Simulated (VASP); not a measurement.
# Band structure of PbTe, by element

PbTe, cubic, space group Fm3̄m (No. 225), with a = 6.462 Å. Computed with TB-mBJ in VASP (4 × 4 × 4 k-points). The size of the dots shows how much of each state lies on each element, as shares of the weight projected on atoms.

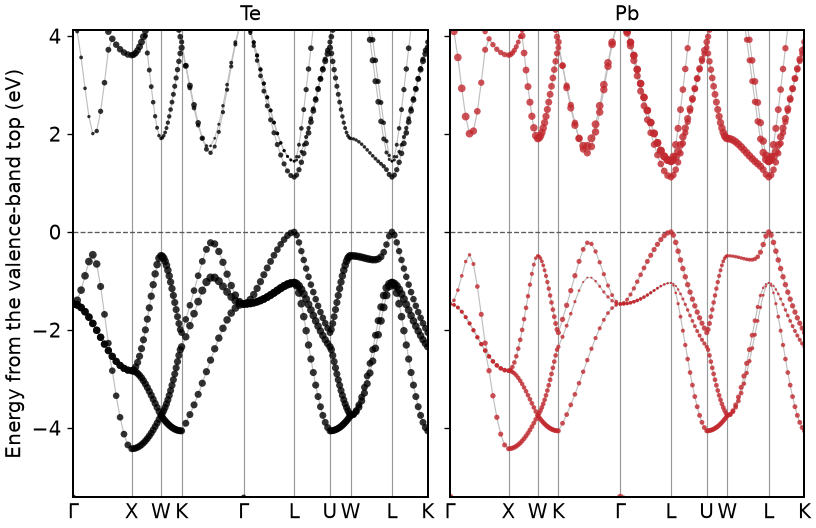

At the valence-band top, at L, 61 % of the weight lies on Te and 39 % on Pb. At the conduction-band bottom, at L, 64 % of the weight lies on Pb and 36 % on Te. Both band edges lie at L on this path. The gap is 1.12 eV and direct on this path, to within 0.01 eV. No spin–orbit coupling is included, which for Pb and Te changes the bands noticeably.

Cost of the run (VASP, SCF and bands, TB-mBJ, TePb, 2 atoms, k-mesh 4×4×4, cutoff 400 eV): 57 s of wall time on 4 MPI ranks of Intel Xeon Platinum 8488C (Sapphire Rapids), shared host.
